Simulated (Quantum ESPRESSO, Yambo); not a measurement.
# Quasiparticle gap of RbCl (Fm-3m) in Yambo, part 2 of 2

How does a plane-wave GW calculation on RbCl (Fm-3m) run from the first input to the gap?

Quantum ESPRESSO 7.5 and Yambo 5.3.0; PBE and many-body steps on it, plane waves. Known limits of the many-body steps: not at the basis limit; no spin-orbit coupling.

So far. Step 3 (Bands along the symmetry lines): The gap is 5.003 eV, as in the run before at this level. Step 4 (Empty states on the mesh, 4×4×4 mesh, 112 bands): On this mesh the gap is 5.003 eV.

### Step 5. Conversion and set-up

This step: Yambo 5.3.0; conversion and set-up on PBE, plane waves, norm-conserving pseudopotentials.

The states are converted to the many-body program's format and the q mesh is built.

Started as:

```
$ (cd o/x.save; p2y > p2y.log; mv SAVE ../..); yambo > setup.log
```

The log of the run:

```text
 Yambo, version 5.3.0

 [02] CORE Variables Setup
 =========================

  [02.01] Unit cells
  ==================

  Cell kind             :  FCC
  Atoms in the cell     :  Rb  Cl
  number of Rb atoms    :  1
  number of Cl atoms    :  1

  List of atomic masses
  Mass of Rb    :  85.46800
  Mass of Cl    :  35.45000

  List of atomic coordinates    : [cc]
  Rb1       :  0.000000  0.000000  0.000000  order 1
  Cl1       :  6.216254  6.216254  6.216254  order 2

  Alat factors          :  6.216254  6.216254  6.216254 [a.u.]
  Direct lattice volume :  480.4147 [a.u.]
  Direct lattice vectors:  A[ 1 ]  A[ 2 ]  A[ 3 ]
   A[ 1 ]: -0.000000  1.000000  1.000000  [iru]
  -0.000000  6.216254  6.216254  [cc]
   A[ 2 ]:  1.000000 -0.000000  1.000000  [iru]
   6.216254 -0.000000  6.216254  [cc]
   A[ 3 ]:  1.000000  1.000000 -0.000000  [iru]
   6.216254  6.216254 -0.000000  [cc]

  Recip. lattice volume :  0.516325 [a.u.]
  Recip. lattice vectors:  B[ 1 ]  B[ 2 ]  B[ 3 ]
   B[ 1 ]: -0.500000  0.500000  0.500000  [iku]
  -0.505384  0.505384  0.505384  [cc]
   B[ 2 ]:  0.500000 -0.500000  0.500000  [iku]
   0.505384 -0.505384  0.505384  [cc]
   B[ 3 ]:  0.500000  0.500000 -0.500000  [iku]
   0.505384  0.505384 -0.505384  [cc]

  [02.02] Symmetries
  ==================

  Inversion symmetry    : yes
  Spatial inversion     : yes
  Inversion index       :  25
  K-space Time-reversal : no
  Magnetic symmetries   : no
  Group table correct   : yes
  Symmetries units      :  [cc]

   [S  1]:   1.0000     -0.24559E-16 -0.24559E-16 -0.24559E-16   1.0000      0.24559E-16  0.24559E-16  0.24559E-16   1.0000
   [S  2]:  -1.0000      0.24559E-16 -0.24559E-16  0.24559E-16  -1.0000      0.24559E-16 -0.24559E-16 -0.24559E-16   1.0000
   [S  3]:  -1.0000     -0.24559E-16  0.24559E-16  0.24559E-16   1.0000     -0.24559E-16 -0.24559E-16  0.24559E-16  -1.0000
[...]
[... 36 further rows ...]
   [S 47]: -0.24559E-16   1.0000      0.24559E-16  0.24559E-16 -0.24559E-16  -1.0000       1.0000      0.24559E-16 -0.24559E-16
   [S 48]: -0.24559E-16  -1.0000     -0.24559E-16  0.24559E-16  0.24559E-16   1.0000       1.0000     -0.24559E-16  0.24559E-16

  [02.03] Reciprocal space
  ========================

  nG shells         :  263
  nG charge         :  22995
  nG WFs            :   3592
  nC WFs            :  2884
  G-vecs. in first 26 shells:  [ Number ]
     1    9   15   27   51   59   65   89  113
    137   169   181   229   259   283   307   331   339
    387   411   459   531   537   561   609   645
  ...
  Shell energy in first 26 shells:  [ mHa ]
    0.00000      383.119      510.825      1021.65      1404.77      1532.48      2043.30      2426.42      2554.13
    3064.95      3448.07      4086.60      4469.72      4597.43      5108.25      5491.37      5619.08      6129.90
[...]
Grid dimensions      :   4   4   4
  K lattice UC volume  :  0.008068 [a.u.]

  IBZ K-points                                      :   8
  BZ  K-points                                      :   64

  K/Q-points units:
  rlu = crystal or reduced units; cc = cartesian coordinates; iku = interal k-units

  K [1]          [rlu]:  0.000000  0.000000  0.000000
         WF components:  2837
  K [2]          [rlu]: -0.86698E-17 -0.86698E-17  0.25000
         WF components:  2872
  K [3]          [rlu]:  0.17340E-16  0.17340E-16 -0.50000
         WF components:  2884
  K [4]          [rlu]: -0.99171E-17  0.25000      0.25000
         WF components:  2858
  K [5]          [rlu]: -0.26331E-17  0.25000     -0.50000
         WF components:  2880
  [... 2 further k-points ...]
  K [8]          [rlu]:  0.250000 -0.500000 -0.250000
         WF components:  2872

  [02.05] Energies & Occupations
  ==============================

  [X] === General ===
  [X] Electronic Temperature                        :  0.000000  0.000000 [eV K]
  [X] Bosonic    Temperature                        :  0.000000  0.000000 [eV K]
  [X] Finite Temperature mode                       : no
  [X] El. density                                   :  0.22475E+24 [cm-3]
  [X] Fermi Level                                   :  1.059426 [eV]

  [X] === Gaps and Widths ===
  [X] Conduction Band Min                           :  5.002746 [eV]
  [X] Valence Band Max                              :  0.000000 [eV]
  [X] Filled Bands                                  :   8
  [X] Empty Bands                                   :    9  112
  [X] Direct Gap                                    :  5.002746 [eV]
  [X] Direct Gap localized at k                     :  1
  [X] Indirect Gap                                  :  5.002746 [eV]
  [X] Indirect Gap between kpts                     :  1  1
  [X] Last valence band width                       :  0.337909 [eV]
  [X] 1st conduction band width                     :  2.744411 [eV]

  E @ K [1]:  [eV]
   -23.928      -11.999      -7.9719      -7.9719      -7.9719     -0.50508E-09 -0.27876E-09   0.0000
[...]
occ @ K [1]
[...]
E @ K [2]:  [eV]
[...]
occ @ K [2]
[...]
E @ K [3]:  [eV]
[...]
occ @ K [3]
[...]
E @ K [4]:  [eV]
[...]
occ @ K [4]
[...]
E @ K [5]:  [eV]
[...]
occ @ K [5]
[...]
[... 2 further k-points ...]
  E @ K [8]:  [eV]
[...]
occ @ K [8]
   2.000000  2.000000  2.000000  2.000000  2.000000  2.000000  2.000000  2.000000
   0.000000  0.000000  0.000000  0.000000  0.000000  0.000000  0.000000  0.000000

 [03] Transferred momenta grid and indexing
 ==========================================

 IBZ Q-points                                      :   8
 BZ  Q-points                                      :   64

 K/Q-points units:
 rlu = crystal or reduced units; cc = cartesian coordinates; iku = interal k-units

 Q [1]          [rlu]:  0.000000  0.000000  0.000000
 Q [2]          [rlu]: -0.83742E-17 -0.83742E-17  0.25000
 Q [3]          [rlu]:  0.16748E-16  0.16748E-16 -0.50000
[...]
Q [7]          [rlu]:  0.19834E-16 -0.50000     -0.50000
 Q [8]          [rlu]:  0.250000 -0.500000 -0.250000

  [03.01] X indexes
  =================

   [03.01.01] Sigma indexes
   ========================

 [06] Game Over & Game summary
```

### Step 6. Screening and self-energy, 4×4×4 mesh, 112 bands, screening to 122.5 eV

Now the one-shot GW correction: screening in the RPA, then the self-energy of the levels asked for.

This step: G0W0 on PBE, plane waves, norm-conserving pseudopotentials.

gw1.in reads:

```
HF_and_locXC
gw0
dyson
ppa
em1d
rim_cut
RandQpts= 1000000
RandGvec= 1 RL
EXXRLvcs= 50 Ry
VXCRLvcs= 200 Ry
Chimod= "HARTREE"
% BndsRnXp
 1 | 112 |
%
NGsBlkXp= 9 Ry
% LongDrXp
 1 | 1 | 1 |
%
% GbndRnge
 1 | 112 |
%
DysSolver= "n"
ExtendOut
PPAPntXp= 27.21138 eV
% QPkrange
 1 | 1 | 7 | 10 |
%
```

Started as:

```
$ OMP_NUM_THREADS=1 mpirun -n 4 yambo -F gw1.in -J gw1 -C gw1 > gw1.log
```

The log of the run:

```text
 Yambo, version 5.3.0

 [02] CORE Variables Setup
 =========================

  [... cell, symmetries and grids as in the set-up ...]

  [02.05] Energies & Occupations
  ==============================

  [X] === General ===
  [X] Electronic Temperature                        :  0.000000  0.000000 [eV K]
  [X] Bosonic    Temperature                        :  0.000000  0.000000 [eV K]
  [X] Finite Temperature mode                       : no
  [X] El. density                                   :  0.22475E+24 [cm-3]
  [X] Fermi Level                                   :  1.059426 [eV]

  [X] === Gaps and Widths ===
  [X] Conduction Band Min                           :  5.002746 [eV]
  [X] Valence Band Max                              :  0.000000 [eV]
  [X] Filled Bands                                  :   8
  [X] Empty Bands                                   :    9  112
  [X] Direct Gap                                    :  5.002746 [eV]
  [X] Direct Gap localized at k                     :  1
  [X] Indirect Gap                                  :  5.002746 [eV]
  [X] Indirect Gap between kpts                     :  1  1
  [X] Last valence band width                       :  0.337909 [eV]
  [X] 1st conduction band width                     :  2.744411 [eV]

 [03] Transferred momenta grid and indexing
 ==========================================

 IBZ Q-points                                      :   8
 BZ  Q-points                                      :   64

 K/Q-points units:
 rlu = crystal or reduced units; cc = cartesian coordinates; iku = interal k-units

 Q [1]          [rlu]:  0.000000  0.000000  0.000000
 Q [2]          [rlu]: -0.83742E-17 -0.83742E-17  0.25000
 Q [3]          [rlu]:  0.16748E-16  0.16748E-16 -0.50000
 Q [4]          [rlu]: -0.99171E-17  0.25000      0.25000
 Q [5]          [rlu]: -0.11035E-16  0.25000      0.50000
 Q [6]          [rlu]:  0.16157E-16  0.25000     -0.25000
 Q [7]          [rlu]:  0.19834E-16 -0.50000     -0.50000
 Q [8]          [rlu]:  0.250000 -0.500000 -0.250000

 [04] Coloumb potential Random Integration (RIM)
 ===============================================

  [04.01] RIM initialization
  ==========================

  * Diagonal components only detected *

  8 x (sBL volume)        :  0.064541 [a.u.]
  sBZ random points       :  1000000
  Points outside the sBZ  :   7968281
  RL volume               :  0.516325 [a.u.]
  Integrated volume       :  0.518381 [a.u.]

  [04.02] RIM integrals
  =====================

  Gamma point sphere radius             :  0.072760 [a.u.]
  Points outside the sphere             :   800476
  [Int_sBZ(q=0) 1/q^2]*(Vol_sBZ)^(-1/3) =:  7.776341
                                 should be <:  7.795600

  Summary of Coulomb integrals for non-metallic bands |Q|[au] RIM/Bare

  Q [1] 0.100000E-4 0.997530 * Q [2] 0.218838 1.068930
  Q [4] 0.252692 1.066842 * Q [6] 0.357360 1.029370
  Q [5] 0.419042 1.022832 * Q [3] 0.437675 1.020347
  Q [7] 0.505384 1.017473 * Q [8] 0.565036 1.014532

 [05] Dipoles
 ============

  [05.01] Setup: observables and procedures
  =========================================

 [06] Dynamic Dielectric Matrix (PPA)
 ====================================

 [WR./gw1//ndb.pp]---------------------------------------------------------------
  Brillouin Zone Q/K grids (IBZ/BZ)                :    8   64    8   64
  RL vectors                                       :   3647 [WF]
  Coulomb cutoff potential                         : none
  Electronic Temperature                           :  0.000000 [K]
  Bosonic    Temperature                           :  0.000000 [K]
  PPA    diel. fun.  energies                      : Perdew, Burke & Ernzerhof(X)+Perdew, Burke & Ernzerhof(C)
  wavefunctions                                    : Perdew, Burke & Ernzerhof(X)+Perdew, Burke & Ernzerhof(C)
  Global Gauge                                     : length
  X matrix size                                    :  259
  X band range                                     :    1  112
  X e/h energy range                               : -1.000000 -1.000000 [eV]
  X Time ordering                                  : R
  X Hxc Kernel                                     : HARTREE
  X Drude frequency                                :  0.000000  0.000000
  X poles                                          :  100.0000 [o/o]
  RL vectors in the sum                            :   3647
  [r,Vnl] included                                 : yes
  Field direction                                  :  0.577350E-5  0.577350E-5  0.577350E-5
  BZ energy Double Grid                            : no
  BZ energy DbGd points                            : 0
  BZ Q point size factor                           : -1.000000
  X Optical Averaged directions                    : none

 [07] Local Exchange-Correlation + Non-Local Fock
 ================================================

 [VXC] Plane waves :  22995
 [EXS] Plane waves :  2891

 QP @ state[ 1 ] K range:  1  1
 QP @ state[ 1 ] b range:   7  10

 [xc] Functional : Perdew, Burke & Ernzerhof(X)+Perdew, Burke & Ernzerhof(C)
 [xc] LIBXC used to calculate xc functional
  PP Number of Atomic Species                      :  2
  NLCC RL compoments                               :  22995
  PP Number of Atomic Species                      :  2
  NLCC RL compoments                               :  22995

 [xc] E_xc :  -6.714859 [Ha]
      E_xc :  -13.42972 [Ry]

  Local XC kind (lXC) : Perdew, Burke & Ernzerhof(X)+Perdew, Burke & Ernzerhof(C)
  Non-Local XC kind (nlXC) : Hartree-Fock

  Corrections @ K [1] :  [eV]
 <7|nlXC|7> = -18.52923  0.13128E-16 <7|lXC|7> = -14.02433 -0.94408E-16
 <8|nlXC|8> = -18.52925 -0.98275E-17 <8|lXC|8> = -14.02433  0.000000
 <9|nlXC|9> = -3.027009  0.18747E-18 <9|lXC|9> = -6.590254  0.000000
 <10|nlXC|10> = -3.443998  0.48917E-18 <10|lXC|10> = -7.734219  0.14161E-15

 [08] Dyson equation: Newton solver
 ==================================

  [08.01] G0W0 (W PPA)
  ====================

  [  GW  ] Bands range     :    1  112
  [GW/PPA] G damping       :  0.100000 [eV]

  QP @ state[ 1 ] K range:  1  1
  QP @ state[ 1 ] b range:   7  10

   Sc/G bands                                       :    1  112
   Sc/G damping                                     :  0.100000 ev
   Sc bands terminator                              : no
   Sx RL components                                 :  2891

   QP @ state[ 1 ] K range                          :  1  1
   QP @ state[ 1 ] b range                          :   7  10
   GF energies kind                                 : Perdew, Burke & Ernzerhof(X)+Perdew, Burke & Ernzerhof(C)
   GF WF`s kind                                     : Perdew, Burke & Ernzerhof(X)+Perdew, Burke & Ernzerhof(C)
   Xs energies kind                                 : Perdew, Burke & Ernzerhof(X)+Perdew, Burke & Ernzerhof(C)
   Xs WF`s kind                                     : Perdew, Burke & Ernzerhof(X)+Perdew, Burke & Ernzerhof(C)

 [11] Game Over & Game summary
```

This step gave:

- G0W0 gap on the points computed: 7.729 eV
- starting gap on the mesh: 5.003 eV
- k of the valence top: 0, 0, 0
- k of the conduction bottom: 0, 0, 0
- least direct G0W0 gap on the computed points: 7.729 eV
- Z at the valence top: 0.8109
- Z at the conduction bottom: 0.8814

The gap on the mesh goes from 5.00 eV to 7.73 eV, a correction of +2.73 eV.

Limits: finite bands, cutoff and mesh; no spin-orbit coupling. v1 is the top filled band, c1 the lowest empty one. The levels before and after the correction (eV, zero at the valence-band top of each column):

```tsv
	conduction bottom	valence top
Kohn-Sham	5.00	0.00
G0W0	7.73	0.00
```

```tsv
	level	energy (eV)
Kohn-Sham	Γ v2-v1	0.000
Kohn-Sham	Γ c1	5.003
Kohn-Sham	Γ c2	7.987
G0W0	Γ v2-v1	0.000
G0W0	Γ c1	7.729
G0W0	Γ c2	11.340
```

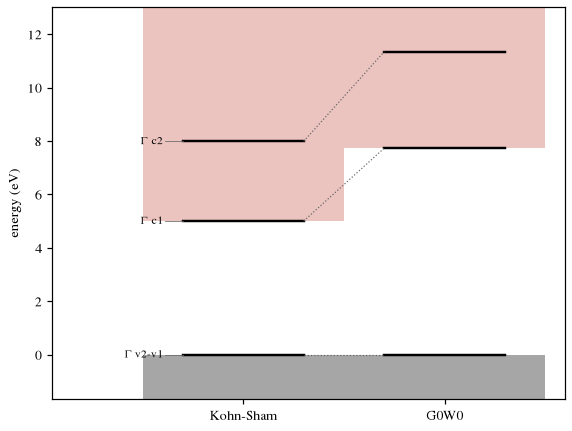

Levels before and after the correction. Shaded: valence and conduction bands.

### Step 7. Where the time went

Times are wall times on the hardware named with each run, good to a factor of about two.

```tsv
step	time	memory (GiB)
ground state	3.6 s	0.22
bands along the symmetry lines	4.2 s	0.2
empty states on the mesh	6 s	0.3
```

### Step 8. Summary of results

```json
{
  "PBE gap": "5.00 eV, direct",
  "G0W0 gap on the mesh": "7.73 eV",
  "GW settings": "4×4×4 mesh, 112 bands, screening to 122.5 eV, Godby-Needs plasmon pole",
  "known limits": "not at the basis limit; no spin-orbit coupling"
}
```

What this shows: G0W0 moves the gap on the mesh from 5.00 eV to 7.73 eV (+2.73 eV), with Z of 0.81 and 0.88 at the edges. Only 1 of the mesh's irreducible points was corrected, so a valley elsewhere could overtake. The dearest step here is «screening and self-energy». Bands and cutoff are finite, so the gap is not at the basis limit. The miss can reach some tenths of an eV and take either sign; the mesh is an error of its own. In the G0W0 run levels were corrected at 1 k point alone, so a gap called «on the mesh» is the least over those, and an edge elsewhere would be missed. The many-body steps are scalar-relativistic: spin-orbit coupling is not in them.

[Paths, hosts, dates, memory and timing lines, banners, echoed tables and standing remarks are left out of the program output.]

[Logs are printed without paths, hosts, clocks, repeated set-up lines and the standing remarks that a program may print on its own settings, such as how far it seeks lower states.]

[Runs of the session that timed out or met a known fault of the program may be left out.]

[Hosts, paths, dates, database ids (printed as entryN), source tags and the programs' standing remarks are cut or masked in the printed files.]
